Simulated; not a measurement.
**H₃O (doublet): trial inputs and their diagnosis at distance H1–H2 along a hydrogen transfer = 0.817 Å**

1 input is run for H₃O (doublet) as typed; the log has to tell whether the result can be used and what must change.

Computed with an electronic-structure code, Gaussian basis. Level: the settings change from run to run.

**1. What is computed**

The geometry derives from fragments relaxed apart (PBE0/def2-TZVP) and kept rigid, so it is no stationary point. A hydrogen atom is moved between rigid fragments.

4 atoms, charge 0, spin multiplicity 2.

Atoms are counted from 1 here; the program's logs count them from 0.

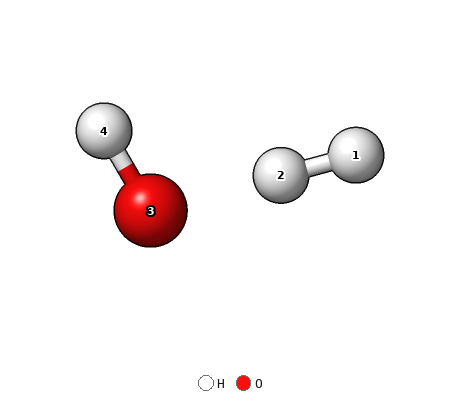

The geometry (hydrogen white, oxygen red); atoms are numbered from 1 in the order of the file.

**2. Input 1**

in.yaml

```yaml
crystal:
  periodic: [false, false, false]
  atoms:
    - {symbol: H, position_ang: [-3.893077, 0.094113, 0.000000]}
    - {symbol: H, position_ang: [-2.349192, 0.094113, 0.000000]}
    - {symbol: O, position_ang: [0.341741, 0.094113, 0.000000]}
    - {symbol: H, position_ang: [0.817679, -1.682111, 0.000000]}
basis:
  gaussian: {orbitals: def2-SVP, fitting: {mean_field: def2-universal-jkfit}}
magnetization: {spin_polarized: false, initial_magnetization: 1}
correlation: {method: mp2, electrons: valence}
```

Launch:

```console
$ dft run in.yaml --threads 1 --pin off --events-out ev --progress --plain --max-ram 2393MiB
```

The program printed:

```text
Functional definition: HF
  name "HF"
  cite "Fock, Z. Phys. 61, 126 (1930) doi:10.1007/BF01340294"
  parent pbe
  exchange = exact_x
  correlation = 0
131 factors; integrals over basis functions are off by at most 6.3e-1 eV
mean field evaluation 1: about -2056.0064 eV, gradient 5.4e1 eV
mean field evaluation 2: about -1994.3901 eV, gradient 1.1e2 eV
mean field evaluation 4: about -2069.4363 eV, gradient 7.9e0 eV
mean field evaluation 8: about -2071.3782 eV, gradient 2.2e0 eV
mean field evaluation 16: about -2071.4428 eV, gradient 7.2e-1 eV
mean field evaluation 32: about -2060.8007 eV, gradient 1.7e1 eV
mean field evaluation 64: about -2069.6476 eV, gradient 4.6e0 eV
mean field evaluation 96: about -2058.3812 eV, gradient 5.8e0 eV
mean field -2071.46355189 eV, -76.1248814434 hartree, gradient 1.3e-6 eV, S^2 0.750000; 12 other end points of the search recorded, 0 dependent functions left out
mean field evaluation 128: about -2058.1894 eV, gradient 4.9e1 eV
unrestricted determinant -2074.59352312 eV, -76.2399057646 hartree, S^2 2.2398
1 core orbitals not correlated: weight in the atoms' cores, before any rotation towards them, 1.000 or more for the frozen orbitals, at most 0.000 for the correlated occupied ones
reference -2071.46355189 eV, -76.1248814434 hartree; 5, 4 occupied and 23, 24 virtual orbitals, 131 factors
second order -6.00845493 eV of doubles, -0.08251449 eV of singles
Total energy: -2077.55452130 eV, -76.3487204409 hartree
```

It took 0.33 s on 1 thread of Arm Neoverse V1, shared host.

What is wrong: The run converged, which proves nothing about the input. The coordinates are scaled by the bohr-ångström factor. The shortest distance is 1.54 Å, against 0.82 Å in the geometry of step 1. Its energy belongs to another geometry. To mend it, restore the coordinates in ångström.

**3. Summary**

| input | level | ended | cause | time |
| --- | --- | --- | --- | --- |
| 1 | MP2 on ROHF/def2-SVP | converged | the coordinates are scaled by the bohr-ångström factor | 0.33 s |

1 converged. The input that converges on a wrong geometry or spin is the dangerous one: no error points at it, so geometry and ⟨S²⟩ have to be checked.
